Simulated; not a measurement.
# Optical response of a layer of CdF2 (model structure), part 2 of 2

Aim: how much light one layer of CdF2 (model structure) absorbs, and at which energies. The cell was made here by substitution or stacking, whether or not such a phase is known.

DFT, PBE, plane-wave PAW, default files, scalar-relativistic, independent-particle optical response without local fields.

So far: Starting point; Relaxation.

## 3. Ground state and bands

The self-consistent density comes first; it also tells whether there is a gap, which decides the occupations and the need for a Drude term.

This step: DFT, PBE, plane-wave PAW, default files, scalar-relativistic, ground state.

The cell differs from the one that the last finished run ended in (c 28.265 → 16.990 Å).

Contents of input.yaml:

```yaml
crystal:
  lattice:
    - [3.5531894149, -3.5e-09, 0.0]
    - [1.7765947104, 3.077152296, 0.0]
    - [0.0, 0.0, 16.99]
  atoms:
    - { symbol: Cd, position: [0.6666666667, 0.6666666667, 0.5] }
    - { symbol: F, position: [0.0, 0.0, 0.5585224801] }
    - { symbol: F, position: [0.3333333333, 0.3333333333, 0.4414775199] }
kpoints:
  mp_grid: { grid: [9, 9, 1] }
  band_path:
    path:
      - [0.0, 0.0, 0.0]
      - [0.0, -0.5, 0.0]
      - [0.33333333, -0.33333333, 0.0]
      - [0.0, 0.0, 0.0]
    npoints: 20
scf:
  occupations: { method: fermi_dirac, width: 0.05 }
  n_extra_bands: 7
hamiltonian:
  xc: pbe
  pseudopotentials: { kind: paw }
output:
  forces: true
  stress: true
  populations: true
  write_bands: true
```

Launch:

```console
dft run input.yaml --threads 4 --pin off --max-ram 8192MiB --backend cpu --events-out ev --progress --plain --runs-dir out
```

Numbers of over 12 decimals in the logs are rounded to 6 here.

What it wrote:

```text
[...]
Crystal: 3 atoms, lattice volume = 185.764 Å³
Basis set: ecut = 420 eV, 3591 PW (Γ), exchange–correlation on 48×48×240 points (8 copies of the dense FFT grid, shifted against one another)
Bands: 24, of which v1, the nominal top of the filled ones, is band 17 counted from 1 (16 counted from 0)
Symmetry: 12 space group operations
[...]
k-points: 12 of 81
[...]
SCF iter   1: F=—  HF=-9871.957644 eV  |F-HF|=—  |Δ(HF+E_count)|=         —  Δρ=6.27e-4  dr2=3.90e-3  ethr=1.77e-3  ⟨swp⟩=6.8  Hψ=1435  notcnv=0  defer=3
[...]
SCF iter   6: F=-9871.956453 eV  HF=-9871.956453 eV  |F-HF|=1.00e-9  |Δ(HF+E_count)|=   1.02e-7  Δρ=3.50e-6  dr2=1.40e-8  ethr=2.32e-10  ⟨swp⟩=9.3  Hψ=1534  notcnv=0
SCF 1 converged in 6 iterations: F = -9871.956453 eV  dr2 = 1.40e-8
[...]
NSCF: frozen V_eff on 61 k-points
SCF converged after 6 iterations
Free energy (F): -9871.956453 eV
[...]
Internal energy: -9871.956453 eV  (E = F + TS)
E sigma→0 (E₀):  -9871.956453 eV
Fermi energy:    -3.593074 eV
[...]
--- Forces (eV/Å), atoms counted from 1 ---
  atom   1  Cd    -0.00000000     0.00000000     0.00000000
  atom   2  F     -0.00000000     0.00000000    -0.00009703
  atom   3  F     -0.00000000    -0.00000000     0.00009703
  max |Σ_I F_I| component: 3.47e-18 eV/Å
--- Stress (GPa, compression-positive) ---
       -0.000034      -0.000000      -0.000000
       -0.000000      -0.000034      -0.000000
       -0.000000      -0.000000      -0.000378
  P = ⅓ Tr σ = -0.0001 GPa (-0.001 kbar)
--- Band table (eV; the first three rows and the last of 12) ---
  k-point 0: bands = [... 13 lower, -6.7521, -6.4038, -5.6028, -5.6028, -1.7320, 1.6652, 3.0109, 3.7749, ... 3 higher]
  k-point 1: bands = [... 13 lower, -6.7232, -6.3534, -5.7620, -5.6283, -1.3930, 1.9011, 3.1962, 3.9891, ... 3 higher]
  k-point 2: bands = [... 13 lower, -6.8890, -6.2771, -6.0551, -5.6586, -0.5233, 2.5352, 3.7437, 4.6081, ... 3 higher]
  k-point 11: bands = [... 13 lower, -7.3340, -7.0559, -5.8586, -5.8586, 2.1932, 5.2795, 5.4933, 5.4933, ... 3 higher]
--- Löwdin populations: 3 sites ---
  site symbol       q [e]
     0     Cd     18.4534
     1      F      7.7011
     2      F      7.7011
  spilling = 0.004249 (of n_electrons = 34.000000)
```

Run time: 2 s. Hardware: 4 threads of Intel Xeon Platinum 8375C at 2.90GHz (Ice Lake), shared host; peak memory 0.52 GiB.

This step gave:

| Item | Value |
| --- | --- |
| free energy | -9871.9565 eV |
| Fermi energy | -3.593 eV |
| gap by band count | 3.871 eV |
| electrons | 34 |
| symmetry operations | 12 |
| gap on the k-mesh | 3.871 eV |
| gap on the path | 3.871 eV |
| least direct gap on the path | 3.871 eV |

There is a gap, 3.87 eV on the path, so no carriers' term is needed.

Electronic bands along the path, in eV, zero at the Fermi level; v1 is the highest filled band, c1 the lowest empty one:

```
point     v4     v3     v2     v1    c1    c2    c3    c4
    Γ  -3.16  -2.81  -2.01  -2.01  1.86  5.26  6.60  7.37
    M  -3.88  -3.01  -2.30  -2.02  5.37  7.31  8.43  9.77
    K  -3.74  -3.46  -2.27  -2.27  5.79  8.87  9.09  9.09
    Γ  -3.16  -2.81  -2.01  -2.01  1.86  5.26  6.60  7.37
```

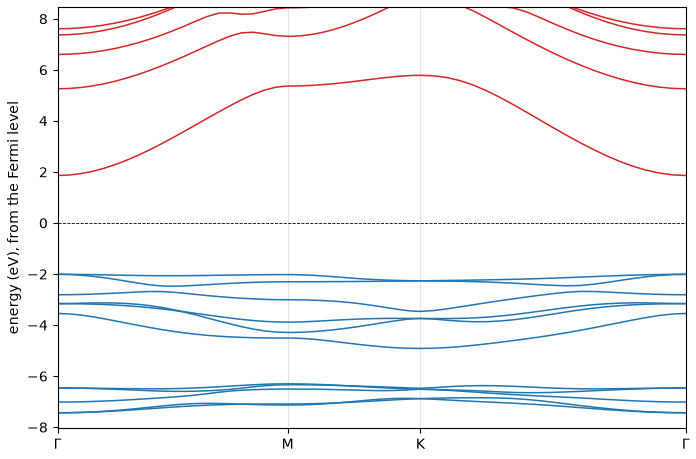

Electronic bands along the path; lines of filled and empty bands in two colours.

## 4. Spectrum

With the density converged, the vertical transitions are summed over the zone.

This step: DFT, PBE, plane-wave PAW, default files, scalar-relativistic, independent-particle optical response without local fields.

input.yaml, the sections that differ from step 3:

```yaml
kpoints:
  mp_grid: { grid: [9, 9, 1] }
scf:
  occupations: { method: fixed }
output:
  optics:
    e_range: [0, 15]
    de: 0.05
    sigma: 0.15
    nscf_kmesh: { grid: [15, 15, 1] }
    bands: { spectra_wanted_up_to: 15 }
# crystal, hamiltonian: as in step 3
```

What it wrote:

```text
[...]
Crystal: 3 atoms, lattice volume = 185.764 Å³
Basis set: ecut = 420 eV, 3591 PW (Γ)
Bands: 21, of which v1, the nominal top of the filled ones, is band 17 counted from 1 (16 counted from 0)
Symmetry: 12 space group operations
[...]
k-points: 12 of 81
[...]
SCF iter   1: F=—  HF=-9871.957514 eV  |F-HF|=—  |Δ(HF+E_count)|=         —  Δρ=6.27e-4  dr2=3.86e-3  ethr=1.77e-3  ⟨swp⟩=5.2  Hψ=1098  notcnv=0  defer=18
[...]
SCF iter   9: F=-9871.956495 eV  HF=-9871.956495 eV  |F-HF|=7.28e-12  |Δ(HF+E_count)|=  4.00e-11  Δρ=2.01e-8  dr2=4.45e-13  ethr=1.00e-12  ⟨swp⟩=8.2  Hψ=1044  notcnv=0
SCF 1 converged in 9 iterations: F = -9871.956495 eV  dr2 = 4.45e-13
[...]
output.optics: what the bands over the 43 summed would add to eps1, eps2 and the energy-loss function is held between a lower and an upper bound (9 Lanczos steps). eps1, eps2 and their loss function (loss_summed_bands) are given on every row as the summed bands alone make them. Along an axis, on a row where the two bounds hold the loss function to about 1 % of the greater of itself and 0.5 % of |1/eps|, its cell (loss_completed) is given, with the completed eps1 and eps2 that it is formed of (a cell that is left empty reads nan in the table and null in the record). The two bounds hold it so along every axis on all 301 rows up to 15.000 eV. [rest of the remark cut]
SCF converged after 9 iterations
Free energy (F): -9871.956495 eV
[...]
Internal energy: -9871.956495 eV  (E = F + TS)
E sigma→0 (E₀):  -9871.956495 eV
Fermi energy:    -5.602698 eV
[...]
--- Band table (eV; the first three rows and the last of 12) ---
  k-point 0: bands = [... 13 lower, -6.7521, -6.4038, -5.6027, -5.6027, -1.7320, 1.6657, 3.0146, 3.7818]
  k-point 1: bands = [... 13 lower, -6.7232, -6.3534, -5.7620, -5.6283, -1.3930, 1.9016, 3.1999, 3.9959]
  k-point 2: bands = [... 13 lower, -6.8889, -6.2771, -6.0550, -5.6586, -0.5233, 2.5359, 3.7474, 4.6148]
  k-point 11: bands = [... 13 lower, -7.3339, -7.0559, -5.8585, -5.8585, 2.1932, 5.2799, 5.4931, 5.4931]
```

It took 12 s on 4 threads; peak memory 0.96 GiB.

This step gave:

| Property | Result |
| --- | --- |
| static polarisability along x | 0.6194 Å |
| onset (0.5 % absorbance, or the direct gap if higher) | 4.853 eV |
| strongest absorbance peak | 9.483 eV |
| peak absorbance | 7.472 % |
| least direct gap on the mesh | 3.871 eV |
| bands summed | 43 |
| spectra valid up to | 20.55 eV |
| program's estimate of the k-sum error in Im epsilon | 0.06 % |
| electrons in the f-sum | 7.171 |

The absorbance of the free sheet, E ∥ x or y has structure finer than the step of the table below, so its rows give means over 1 eV, whole bins alone (the curve runs from 0 to 15 eV). Peaks (eV: height): 9.5: 7.45, 12.2: 4.77, 13.7: 4.15.

Absorbance of the free sheet, E ∥ x or y against photon energy; means over each step:

```
photon energy (eV)  absorbance of the free sheet, E ∥ x or y (%)
                 3                                             0
                 4                                        0.0722
                 5                                          1.49
                 6                                          2.23
                 7                                          2.12
                 8                                          2.65
                 9                                          4.48
                10                                          3.41
                11                                          2.20
                12                                          4.04
                13                                          3.28
                14                                          3.70
```

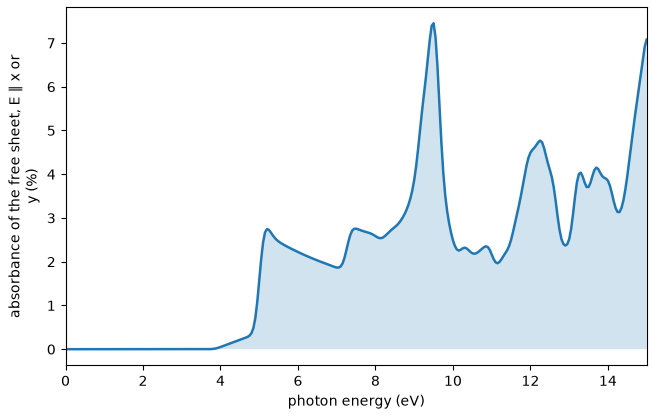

Absorbance of the free sheet, E ∥ x or y, plotted against photon energy.

The Im polarisability per area, E ∥ x or y has structure finer than the step of the table below, so its rows give means over 1 eV, whole bins alone (the curve runs from 0 to 15 eV). Peaks (eV: height): 5.2: 0.853, 9.5: 1.33, 12.2: 0.642.

The Im polarisability per area, E ∥ x or y by photon energy; means over each step:

```
photon energy (eV)  Im polarisability per area, E ∥ x or y (Å)
                 3                                           0
                 4                                      0.0266
                 5                                       0.463
                 6                                       0.600
                 7                                       0.484
                 8                                       0.536
                 9                                       0.815
                10                                       0.566
                11                                       0.321
                12                                       0.550
                13                                       0.410
                14                                       0.433
```

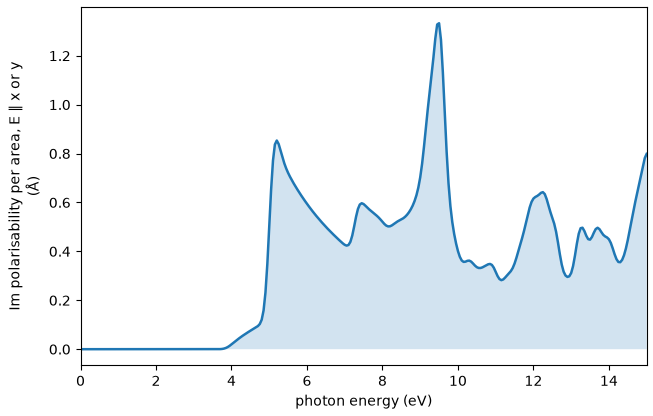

Im polarisability per area, E ∥ x or y, plotted against photon energy.

Table of Re polarisability per area, E ∥ x or y by photon energy:

```
photon energy (eV)  Re polarisability per area, E ∥ x or y (Å)
                 0                                       0.619
                 1                                       0.627
                 2                                       0.654
                 3                                       0.712
                 4                                       0.866
                 5                                        1.41
                 6                                       0.563
                 7                                       0.565
                 8                                       0.484
                 9                                       0.701
                10                                      -0.104
                11                                       0.178
                12                                       0.312
                13                                       0.238
                14                                       0.131
                15                                       0.105
```

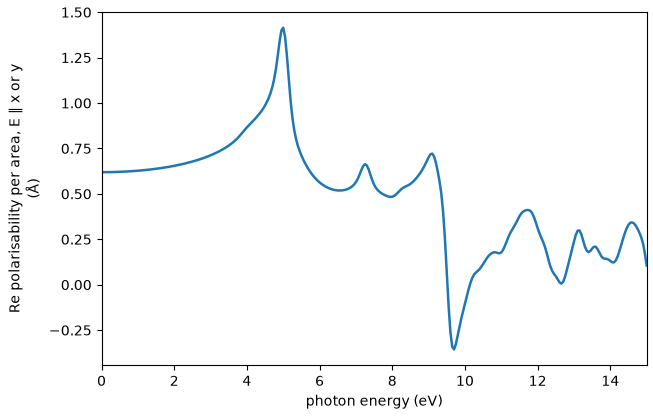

Re polarisability per area, E ∥ x or y, plotted against photon energy.

## 5. Static response with local fields

A static field by perturbation theory: the induced potential is included, and the Born charges come with it.

This step: DFT, PBE, plane-wave PAW, default files, scalar-relativistic, static field response by perturbation theory with local fields.

input.yaml, the sections that differ from step 4:

```yaml
crystal:
  lattice:
    - [3.5531894149, -3.5e-09, 0.0]
    - [1.7765947104, 3.077152296, 0.0]
    - [0.0, 0.0, 16.99]
  atoms:
    - { symbol: Cd, position: [0.6666666667, 0.6666666667, 0.5] }
    - { symbol: F, position: [0.0, 0.0, 0.5585224801] }
    - { symbol: F, position: [0.3333333333, 0.3333333333, 0.4414775199] }
  periodic: [true, true, false]
dielectric: {}
# kpoints, scf, hamiltonian: as in step 4
# output: removed
```

What it wrote:

```text
[...]
Warning: crystal.symmetry: narrowed to the stabiliser of the run's FFT grids — unitary ops 12 → 6. A dielectric: run reduces its k-points by its symmetry operations and, unless it solves one direction alone, fills in the field directions that it does not solve by them, which is exact only for operations that map its FFT grids onto themselves: under any other, a row that it fills in would bear another direction's share of the grids' error, or an atom's Born charges a like atom's. Excluded: 6 operations. The run can therefore solve more perturbations, solve them on more k-points, or both, and cost more. [rest of the remark cut]
[...]
Crystal: 3 atoms, lattice volume = 303.708 Å³
Basis set: ecut = 420 eV, 5871 PW (Γ), exchange–correlation on 48×48×384 points (8 copies of the dense FFT grid, shifted against one another)
Bands: 21, of which v1, the nominal top of the filled ones, is band 17 counted from 1 (16 counted from 0)
Symmetry: 12 space group operations
k-points: 25 of 81 (irreducible under 2 space group operations, time reversal used)
[...]
SCF iter   1: F=—  HF=-9871.955638 eV  |F-HF|=—  |Δ(HF+E_count)|=         —  Δρ=5.41e-4  dr2=4.21e-3  ethr=1.77e-3  ⟨swp⟩=6.4  Hψ=2566  notcnv=0  defer=40
[...]
SCF iter   8: F=-9871.956393 eV  HF=-9871.956393 eV  |F-HF|=2.18e-11  |Δ(HF+E_count)|=   1.99e-9  Δρ=1.62e-7  dr2=6.32e-11  ethr=1.00e-12  ⟨swp⟩=15.5  Hψ=3609  notcnv=0
SCF 1 converged in 8 iterations: F = -9871.956393 eV  dr2 = 6.32e-11
[...]
DFPT response loops at Γ: preconditioner auto → none (the input reference at scf.mixing.eps_inf says where Resta's filter doesn't serve); β = 0.50; Broyden in place of MSR1
SCF converged after 8 iterations
Free energy (F): -9871.956393 eV
[...]
Internal energy: -9871.956393 eV  (E = F + TS)
E sigma→0 (E₀):  -9871.956393 eV
Fermi energy:    -8.792246 eV
[...]
--- Band table (eV; the first three rows and the last of 25) ---
  k-point 0: bands = [... 13 lower, -9.9415, -9.5932, -8.7922, -8.7922, -4.9214, -1.5252 (-1.5252°), -0.0950, 0.2006]
  k-point 1: bands = [... 13 lower, -9.9127, -9.5429, -8.9514, -8.8177, -4.5824, -1.2895 (-1.2895°), 0.0880, 0.4038]
  k-point 2: bands = [... 13 lower, -10.0783, -9.4665, -9.2444, -8.8480, -3.7127, -0.6555 (-0.6555°), 0.6270, 1.0039]
  k-point 24: bands = [... 13 lower, -10.5186, -9.9945, -9.0738, -9.0033, -1.2614, 1.4640, 1.7614, 3.2330]
  ° read free of the cell's end (the report's vacuum.weakly_bound_levels)
--- Dielectric response (ions clamped): 2 representative field directions + reference, on 25 of 81 k-points (Σ response iterations 16) ---
  ε∞ (high-frequency dielectric tensor):
        1.267686     0.000000     0.000000
        0.000000     1.267686    -0.000000
        0.000000    -0.000000     1.084317
  α∞ (the layer's polarisability for a field applied outside it; Å, Gaussian; ε∞ is over the cell's 27.777 Å):
        0.591704     0.000000     0.000000
        0.000000     0.591704    -0.000000
        0.000000    -0.000000     0.186377
  Born effective charges Z* (e; rows j = field, columns β = displacement):
    site 0:
         2.56842   -0.00000    0.00000
         0.00000    2.56842    0.00000
         0.00000   -0.00000    0.74619
    site 1:
        -1.28421    0.00000   -0.00000
        -0.00000   -1.28421   -0.00000
        -0.00000    0.00000   -0.37310
    site 2:
        -1.28421    0.00000   -0.00000
        -0.00000   -1.28421   -0.00000
        -0.00000    0.00000   -0.37310
  Z* charge neutrality: 7.470e-6 e pre-enforcement
  k-mesh period / interband length: 32.0 Å / 1.03 Å = 31.04 at k = (0.0000, 0.0000, 0.0000), direct gap 3.871 eV — 14 or more, which is no proof of convergence; an axis of the mesh has one division: compare the results on two meshes, or along an axis of vacuum in a longer cell
```

The job ended after 15 s (4 threads; peak memory 0.97 GiB; 54 s of CPU time).

Numbers from this step:

- static polarisability along x: 0.5917 Å

Polarisability per area with local fields (Å):

```
0.5917 0.0000 0.0000
0.0000 0.5917 0.0000
0.0000 0.0000 0.1864
```

Diagonal elements. Born, by row:

```
atom  Z*xx (e)  Z*yy (e)  Z*zz (e)
 Cd1     2.568     2.568     0.746
  F2    -1.284    -1.284    -0.373
  F3    -1.284    -1.284    -0.373
```

The principal values of the polarisability per area with local fields are 0.1864, 0.5917 and 0.5917 Å.

## 6. What came out

| Property | Result |
| --- | --- |
| gap on the path | 3.87 eV |
| least direct gap on the path | 3.87 eV |
| static polarisability along x | 0.619 Å |
| onset (0.5 % absorbance, or the direct gap if higher) | 4.85 eV |
| strongest absorbance peak | 9.48 eV |
| peak absorbance | 7.47 % |
| static polarisability along x (static response with local fields) | 0.592 Å |

In words: At this level (PBE, independent particles) the CdF2 sheet has a static in-plane polarisability of 0.62 Å (0.59 Å with local fields) and absorbs 0.0 % of green light at normal incidence. The gap on the path is direct, 3.87 eV. The absorbance passes 0.5 % only at 4.85 eV, 0.98 eV above the least direct gap: the lowest transitions are weak or forbidden for this polarisation, or few states take part. In the base run the highest peak of the absorbance is 7.5 % of normally incident light, at 9.48 eV (E ∥ x, up to 15 eV). With local fields and the functional's kernel the static response is 0.592 against 0.619 for independent particles (-4 %). In the base spectrum excitons and phonon-assisted transitions are missing, and so are local fields; PBE gaps are as a rule too small, which pulls the onset down and the polarisability up. In the base run ε includes the program's bounded estimate of what the bands above those summed add. In the base run the cell is 17.0 Å high, and the in-plane polarisability is (ε − 1) times that height over 4π; a run in another cell uses its own height.

[Logs are printed without paths, hosts, clocks, repeated set-up lines and the standing remarks that a program may print on its own settings, such as how far it seeks lower states.]

[Hosts, paths, dates, database ids (printed as entryN), source tags and the programs' standing remarks are cut or masked in the printed files.]
